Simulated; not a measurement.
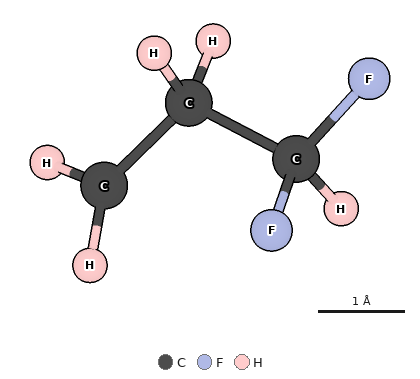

**Figure 1.** The input geometry (ball-and-stick view, seen at a tilt). Bond lengths as drawn: C–C 1.48 to 1.51 Å, C–F 1.36 Å and C–H 1.08 to 1.10 Å.

# Run report: C3H5F2, molecular dynamics

- system: C3H5F2, multiplicity 2
- method: UKS revPBE/def2-SVP

The geometry comes from this level: PBE0-D4/def2-TZVP.

**Input file**
```yaml
crystal:
  periodic: [false, false, false]
  atoms:
    - {symbol: C, position_ang: [-1.294743, 0.574663, -0.045762]}
    - {symbol: C, position_ang: [-0.004522, 0.178107, 0.561395]}
    - {symbol: C, position_ang: [0.943585, -0.450573, -0.428792]}
    - {symbol: F, position_ang: [0.400223, -1.583815, -0.947926]}
    - {symbol: F, position_ang: [2.095679, -0.809918, 0.195360]}
    - {symbol: H, position_ang: [-1.841357, 1.428540, 0.329547]}
    - {symbol: H, position_ang: [-1.774806, -0.065747, -0.774041]}
    - {symbol: H, position_ang: [-0.146920, -0.562658, 1.364401]}
    - {symbol: H, position_ang: [0.502873, 1.034043, 1.014374]}
    - {symbol: H, position_ang: [1.203189, 0.206155, -1.265457]}
basis:
  gaussian: {orbitals: def2-SVP}
magnetization: {spin_polarized: true, initial_magnetization: 1}
hamiltonian: {xc: {name: revPBE}}
md: {timestep: 0.5 fs, n_steps: 20, ensemble: nvt_langevin, temperature: 300, initial_velocities: maxwell_boltzmann, friction: 0.01, seed: 171}
```

Machine: 4 threads of AMD EPYC, 23 GiB of memory available, shared host.

Launch command:
```bash
dft run in.yaml --threads 4 --pin off --events-out ev --progress --plain --max-ram 10444MiB
```

**The program's output**
```
Functional definition: revPBE
  name "revPBE"
  cite "Zhang & Yang, Phys. Rev. Lett. 80, 890 (1998) doi:10.1103/PhysRevLett.80.890"
  cite "Perdew, Burke & Ernzerhof, Phys. Rev. Lett. 77, 3865 (1996) doi:10.1103/PhysRevLett.77.3865"
  parameter kappa = 1.245
  parameter beta = 0.06672455060314922
  exchange = pbe_x(kappa = kappa, mu = beta*pi^2/3)
  correlation = pbe_c(beta = beta)
1060 factors; their error is unknown
mean field evaluation 1: about -8609.5733 eV, gradient 3.4e1 eV
mean field evaluation 2: about -8605.5585 eV, gradient 4.4e1 eV
mean field evaluation 4: about -8615.3473 eV, gradient 2.0e0 eV
mean field evaluation 8: about -8615.3498 eV, gradient 4.0e-2 eV
mean field evaluation 16: about -8615.2878 eV, gradient 2.4e-4 eV
mean field -8615.28778531 eV, -316.6059864583 hartree, gradient 3.6e-5 eV, S^2 0.753676; 0 other end points of the search recorded, 0 dependent functions left out
the calculation of the forces begins
reference -8615.28781814 eV, -316.6059876647 hartree; 21, 20 occupied and 74, 75 virtual orbitals, 1060 factors
md step     0: t =     0.00 fs  T =   270.0 K  F+E_penalty+E_count = -8615.28778531 eV  E_kin = 0.349002 eV  (30 SCF iters)
these checks for a lower state are left out or cut short: starts, cluster_reference, orbital_swaps, neighbouring_geometries, increment
1060 factors; their error is unknown
mean field -8615.28482317 eV, -316.6058776015 hartree, gradient 1.6e-5 eV, S^2 0.753682; 0 other end points of the search recorded, 0 dependent functions left out
[... from here on the field's lines of each further geometry are left out, up to the last ...]
md step     1: t =     0.50 fs  T =   269.7 K  F+E_penalty+E_count = -8615.28482317 eV  E_kin = 0.348672 eV  (31 SCF iters)
md step     2: t =     1.00 fs  T =   241.0 K  F+E_penalty+E_count = -8615.26535031 eV  E_kin = 0.311480 eV  (33 SCF iters)
md step     3: t =     1.50 fs  T =   215.4 K  F+E_penalty+E_count = -8615.23684795 eV  E_kin = 0.278388 eV  (34 SCF iters)
md step     4: t =     2.00 fs  T =   186.7 K  F+E_penalty+E_count = -8615.20658096 eV  E_kin = 0.241322 eV  (33 SCF iters)
md step     5: t =     2.50 fs  T =   174.5 K  F+E_penalty+E_count = -8615.18109784 eV  E_kin = 0.225495 eV  (33 SCF iters)
md step     6: t =     3.00 fs  T =   159.1 K  F+E_penalty+E_count = -8615.16150932 eV  E_kin = 0.205716 eV  (34 SCF iters)
md step     7: t =     3.50 fs  T =   149.2 K  F+E_penalty+E_count = -8615.14853966 eV  E_kin = 0.192792 eV  (32 SCF iters)
md step     8: t =     4.00 fs  T =   153.0 K  F+E_penalty+E_count = -8615.14242799 eV  E_kin = 0.197812 eV  (33 SCF iters)
md step     9: t =     4.50 fs  T =   144.6 K  F+E_penalty+E_count = -8615.13897153 eV  E_kin = 0.186865 eV  (33 SCF iters)
md step    10: t =     5.00 fs  T =   141.8 K  F+E_penalty+E_count = -8615.13676239 eV  E_kin = 0.183256 eV  (33 SCF iters)
md step    11: t =     5.50 fs  T =   147.0 K  F+E_penalty+E_count = -8615.13808520 eV  E_kin = 0.189954 eV  (33 SCF iters)
md step    12: t =     6.00 fs  T =   151.7 K  F+E_penalty+E_count = -8615.14264570 eV  E_kin = 0.196059 eV  (32 SCF iters)
md step    13: t =     6.50 fs  T =   152.1 K  F+E_penalty+E_count = -8615.14597328 eV  E_kin = 0.196564 eV  (32 SCF iters)
md step    14: t =     7.00 fs  T =   152.7 K  F+E_penalty+E_count = -8615.14776440 eV  E_kin = 0.197436 eV  (32 SCF iters)
md step    15: t =     7.50 fs  T =   158.5 K  F+E_penalty+E_count = -8615.14854542 eV  E_kin = 0.204856 eV  (33 SCF iters)
md step    16: t =     8.00 fs  T =   149.3 K  F+E_penalty+E_count = -8615.14838599 eV  E_kin = 0.192959 eV  (33 SCF iters)
md step    17: t =     8.50 fs  T =   162.4 K  F+E_penalty+E_count = -8615.14968275 eV  E_kin = 0.209876 eV  (32 SCF iters)
md step    18: t =     9.00 fs  T =   156.3 K  F+E_penalty+E_count = -8615.15343251 eV  E_kin = 0.201980 eV  (30 SCF iters)
md step    19: t =     9.50 fs  T =   166.3 K  F+E_penalty+E_count = -8615.16164505 eV  E_kin = 0.214923 eV  (32 SCF iters)
the calculation of the forces begins
reference -8615.17300906 eV, -316.6017685089 hartree; 21, 20 occupied and 74, 75 virtual orbitals, 1060 factors
1060 factors; their error is unknown
mean field evaluation 192: about -8615.1730 eV, gradient 5.9e-3 eV
mean field -8615.17297602 eV, -316.6017672948 hartree, gradient 2.1e-5 eV, S^2 0.754008; 1 other end points of the search recorded, 0 dependent functions left out
the calculation of the forces begins
reference -8615.17300906 eV, -316.6017685089 hartree; 21, 20 occupied and 74, 75 virtual orbitals, 1060 factors
md step    20: t =    10.00 fs  T =   168.6 K  F+E_penalty+E_count = -8615.17297602 eV  E_kin = 0.217883 eV  (31 SCF iters)
```

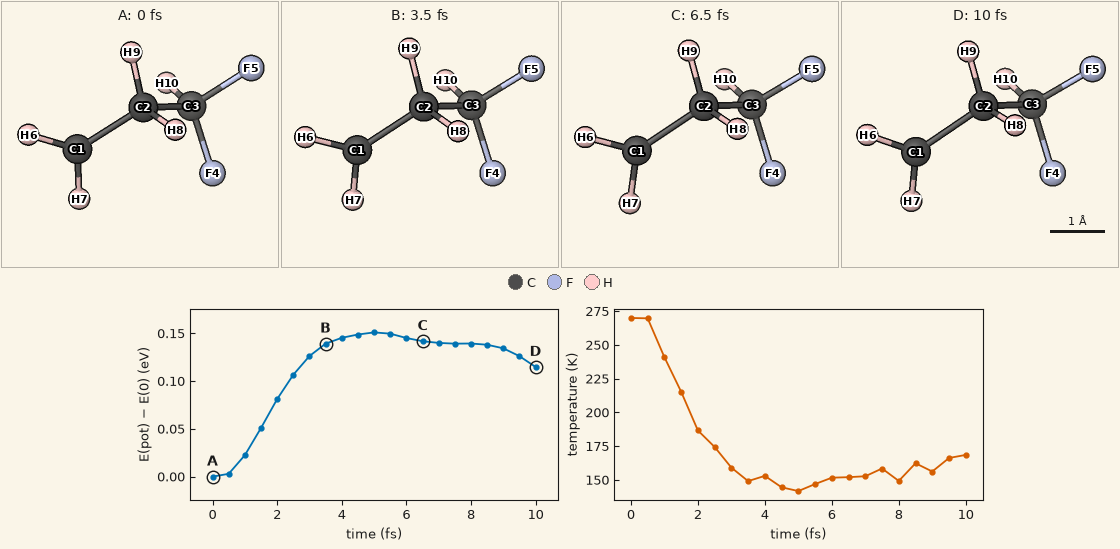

**Figure 2.** Frames of the molecular dynamics (ball-and-stick, seen at a tilt) above the curves, on which the letters mark them. The trajectory kept here has 21 frames over 10 fs. The temperature starts at 270 K, ranges from 142 to 270 K and averages 155 K over the second half. The potential energy ends 0.115 eV above its first value. After an unweighted best fit of the last frame on the first, the root-mean-square displacement is 0.07 Å, and H7 has moved furthest (0.14 Å).

```
Total energy: -8615.17300906 eV, -316.6017685089 hartree
Atom 0 at    -1.349843     0.567409    -0.045309 Å, force     0.839949    -0.197661     0.268302 eV/Å
Atom 1 at     0.006781     0.181711     0.580243 Å, force    -1.028820     1.018761    -2.452459 eV/Å
Atom 2 at     0.987975    -0.433270    -0.429072 Å, force    -1.139955    -0.382735     0.697758 eV/Å
Atom 3 at     0.409784    -1.570211    -0.965936 Å, force     0.013640     0.293735    -0.415839 eV/Å
Atom 4 at     2.089381    -0.857368     0.227031 Å, force     0.975888     0.008951     0.295679 eV/Å
Atom 5 at    -1.859347     1.444201     0.346907 Å, force    -0.240568     0.396826     0.227640 eV/Å
Atom 6 at    -1.872157     0.044920    -0.868779 Å, force     0.407967    -0.219722     0.182646 eV/Å
Atom 7 at    -0.109831    -0.530966     1.355215 Å, force    -0.261417    -1.376582     1.463510 eV/Å
Atom 8 at     0.473411     1.065084     1.020710 Å, force     0.244688     0.491140     0.259346 eV/Å
Atom 9 at     1.260507     0.290954    -1.214272 Å, force     0.188628    -0.032714    -0.526584 eV/Å
Dipole moment:    -0.113902     0.351479     0.045465 e Å
```

**Trajectory as extended XYZ (Å, eV, eV/Å), 10 of the 21 frames kept, from step=0 to step=20**
```
10
Properties=species:S:1:pos:R:3:forces:R:3 step=0 time_fs=0.0 energy=-8615.28779 temperature=270.0
C    -1.2947    0.5747   -0.0458    0.1148   0.0671   0.0848
C    -0.0045    0.1781    0.5614   -0.2170   0.1757  -0.2167
C     0.9436   -0.4506   -0.4288    0.0979  -0.1436   0.1198
F     0.4002   -1.5838   -0.9479   -0.4055  -0.6397  -0.3728
F     2.0957   -0.8099    0.1954    0.7319  -0.1279   0.3957
H    -1.8414    1.4285    0.3295   -0.3636   0.5301   0.2190
H    -1.7748   -0.0657   -0.7740   -0.2954  -0.3950  -0.4369
H    -0.1469   -0.5627    1.3644   -0.0303  -0.3822   0.4231
H     0.5029    1.0340    1.0144    0.2496   0.4330   0.2913
H     1.2032    0.2062   -1.2655    0.1175   0.4823  -0.5073
10
Properties=species:S:1:pos:R:3:forces:R:3 step=2 time_fs=1.0 energy=-8615.26535 temperature=241.0
C    -1.2993    0.5719   -0.0460    0.3928   0.9501   0.8808
C     0.0013    0.1779    0.5602   -0.3857   0.3285   0.5632
C     0.9474   -0.4477   -0.4278    0.0457  -0.2315   0.0257
F     0.4015   -1.5827   -0.9491   -0.3639  -0.5016  -0.3879
F     2.0934   -0.8139    0.1972    0.8329  -0.1379   0.4287
H    -1.8640    1.4338    0.3151   -0.0332   0.2857   0.2226
H    -1.7958   -0.0250   -0.7651   -0.5823  -1.0895  -1.1068
H    -0.1527   -0.5864    1.3787    0.1436   0.2561  -0.1562
H     0.5171    1.0609    1.0131   -0.1418  -0.2517   0.0284
H     1.2112    0.2189   -1.2579    0.0918   0.3920  -0.4985
10
Properties=species:S:1:pos:R:3:forces:R:3 step=4 time_fs=2.0 energy=-8615.20658 temperature=186.7
C    -1.3036    0.5693   -0.0458    0.3644   1.4262   1.2236
C     0.0063    0.1779    0.5596   -0.5643   0.3959   1.1401
C     0.9517   -0.4452   -0.4267    0.0446  -0.1491  -0.2594
F     0.4026   -1.5814   -0.9505   -0.3167  -0.3662  -0.3951
F     2.0913   -0.8183    0.1993    0.9250  -0.1483   0.4592
H    -1.8847    1.4401    0.3057    0.2838   0.0098   0.2031
H    -1.8197    0.0038   -0.7681   -0.5907  -1.3339  -1.3060
H    -0.1559   -0.6087    1.3946    0.2847   0.7852  -0.6402
H     0.5282    1.0843    1.0119   -0.4258  -0.7619  -0.1532
H     1.2223    0.2348   -1.2578   -0.0049   0.1423  -0.2721
10
Properties=species:S:1:pos:R:3:forces:R:3 step=7 time_fs=3.5 energy=-8615.14854 temperature=149.2
C    -1.3096    0.5672   -0.0447   -0.2941   1.1237   0.6157
C     0.0114    0.1777    0.5615   -0.8189   0.3631   1.4338
C     0.9580   -0.4417   -0.4250   -0.0187  -0.0083  -0.6120
F     0.4038   -1.5790   -0.9524   -0.2459  -0.1915  -0.4019
F     2.0887   -0.8263    0.2033    1.0146  -0.1227   0.4568
H    -1.9076    1.4454    0.2975    0.5730  -0.2212   0.2080
H    -1.8666    0.0211   -0.7935    0.1078  -0.8472  -0.5346
H    -0.1548   -0.6304    1.4116    0.3834   1.2153  -1.0187
H     0.5348    1.1042    1.0071   -0.6005  -1.0822  -0.2245
H     1.2318    0.2594   -1.2603   -0.1006  -0.2290   0.0774
10
Properties=species:S:1:pos:R:3:forces:R:3 step=9 time_fs=4.5 energy=-8615.13897 temperature=144.6
C    -1.3138    0.5670   -0.0440   -0.7599   0.6294  -0.0556
C     0.0132    0.1782    0.5642   -0.9840   0.1995   1.2065
C     0.9635   -0.4396   -0.4242   -0.1693   0.0197  -0.7247
F     0.4042   -1.5778   -0.9543   -0.1785  -0.0674  -0.3846
F     2.0879   -0.8319    0.2068    1.0497  -0.0991   0.4430
H    -1.9144    1.4461    0.2930    0.6090  -0.2167   0.2444
H    -1.8961    0.0246   -0.8205    0.6967  -0.3802   0.1880
H    -0.1496   -0.6302    1.4143    0.3715   1.2296  -1.0255
H     0.5297    1.1031    0.9997   -0.5151  -0.9242  -0.1173
H     1.2370    0.2712   -1.2614   -0.1202  -0.3906   0.2258
10
Properties=species:S:1:pos:R:3:forces:R:3 step=11 time_fs=5.5 energy=-8615.13809 temperature=147.0
C    -1.3181    0.5669   -0.0440   -1.0397   0.2137  -0.5772
C     0.0143    0.1787    0.5677   -1.1518   0.0123   0.6896
C     0.9695   -0.4376   -0.4240   -0.3754   0.0218  -0.7232
F     0.4049   -1.5768   -0.9564   -0.1096   0.0520  -0.3684
F     2.0875   -0.8369    0.2103    1.0890  -0.0812   0.4287
H    -1.9130    1.4467    0.2944    0.5613  -0.1714   0.2600
H    -1.9188    0.0271   -0.8484    1.1384  -0.0168   0.7676
H    -0.1437   -0.6195    1.4079    0.3171   1.0321  -0.8266
H     0.5184    1.0952    0.9925   -0.3180  -0.5718   0.0585
H     1.2414    0.2811   -1.2602   -0.1114  -0.4907   0.2911
10
Properties=species:S:1:pos:R:3:forces:R:3 step=13 time_fs=6.5 energy=-8615.14597 temperature=152.1
C    -1.3233    0.5673   -0.0436   -1.0577  -0.1291  -0.8820
C     0.0145    0.1791    0.5715   -1.3198  -0.1555  -0.1425
C     0.9748   -0.4364   -0.4246   -0.5911   0.0286  -0.6048
F     0.4054   -1.5758   -0.9584   -0.0538   0.1423  -0.3662
F     2.0870   -0.8417    0.2139    1.1194  -0.0721   0.4159
H    -1.9064    1.4462    0.3014    0.4380  -0.0745   0.2644
H    -1.9303    0.0277   -0.8701    1.3685   0.2202   1.1310
H    -0.1333   -0.5985    1.3930    0.1875   0.5635  -0.3699
H     0.5040    1.0794    0.9877   -0.0097   0.0056   0.2947
H     1.2456    0.2888   -1.2548   -0.0814  -0.5289   0.2593
10
Properties=species:S:1:pos:R:3:forces:R:3 step=16 time_fs=8.0 energy=-8615.14839 temperature=149.3
C    -1.3339    0.5674   -0.0440   -0.5202  -0.4530  -0.8410
C     0.0128    0.1798    0.5763   -1.4215   0.0271  -1.5934
C     0.9813   -0.4346   -0.4268   -0.8780  -0.1135  -0.0930
F     0.4076   -1.5734   -0.9611   -0.0180   0.2207  -0.3992
F     2.0869   -0.8488    0.2196    1.1117  -0.0451   0.3847
H    -1.8878    1.4442    0.3147    0.1265   0.2031   0.2976
H    -1.9234    0.0345   -0.8844    1.2741   0.2569   1.1497
H    -0.1181   -0.5629    1.3659   -0.0648  -0.4660   0.6268
H     0.4858    1.0589    0.9930    0.3601   0.7316   0.5277
H     1.2520    0.2929   -1.2367    0.0300  -0.3619  -0.0598
10
Properties=species:S:1:pos:R:3:forces:R:3 step=18 time_fs=9.0 energy=-8615.15343 temperature=156.3
C    -1.3420    0.5671   -0.0448    0.0973  -0.4411  -0.4361
C     0.0103    0.1804    0.5788   -1.2826   0.5446  -2.3129
C     0.9850   -0.4339   -0.4282   -1.0406  -0.2468   0.3345
F     0.4089   -1.5716   -0.9634   -0.0016   0.2542  -0.4152
F     2.0878   -0.8530    0.2234    1.0654  -0.0248   0.3463
H    -1.8727    1.4441    0.3290   -0.0758   0.3335   0.2768
H    -1.9025    0.0386   -0.8803    0.9349   0.1038   0.8145
H    -0.1116   -0.5419    1.3549   -0.2085  -1.1272   1.2518
H     0.4774    1.0567    1.0056    0.3890   0.7877   0.4674
H     1.2554    0.2926   -1.2236    0.1226  -0.1839  -0.3270
10
Properties=species:S:1:pos:R:3:forces:R:3 step=20 time_fs=10.0 energy=-8615.17298 temperature=168.6
C    -1.3498    0.5674   -0.0453    0.8399  -0.1977   0.2683
C     0.0068    0.1817    0.5802   -1.0288   1.0188  -2.4525
C     0.9880   -0.4333   -0.4291   -1.1400  -0.3827   0.6978
F     0.4098   -1.5702   -0.9659    0.0136   0.2937  -0.4158
F     2.0894   -0.8574    0.2270    0.9759   0.0090   0.2957
H    -1.8593    1.4442    0.3469   -0.2406   0.3968   0.2276
H    -1.8722    0.0449   -0.8688    0.4080  -0.2197   0.1826
H    -0.1098   -0.5310    1.3552   -0.2614  -1.3766   1.4635
H     0.4734    1.0651    1.0207    0.2447   0.4911   0.2593
H     1.2605    0.2910   -1.2143    0.1886  -0.0327  -0.5266
```

**Summary**

| quantity | value |
| --- | --- |
| outcome | finished |
| mean temperature over the second half | 155 K |
| trajectory | 20 steps, 10 fs |
| ensemble | nvt_langevin |
| temperature in the input | 300 K |
| time step | 0.5 fs |
| potential energy (last step) | −8615.1730 eV |
| ⟨S²⟩ (last step) | 0.754 |
| SCF solution under orbital rotations (last step) | stable |
| largest force (length of the vector) (last step) | 2.848 eV/Å |
| dipole moment (last step) | 1.79 D |
| wall time | 22 s (CPU time 79 s) |
| peak memory | 0.17 GiB |

**Notes**

So short a trajectory is not equilibrated. The logged temperature at the start can lie below the typed one, since it is counted over all degrees of freedom. The mean temperature stays far from the 300 K of the thermostat over the second half: the run isn't equilibrated.
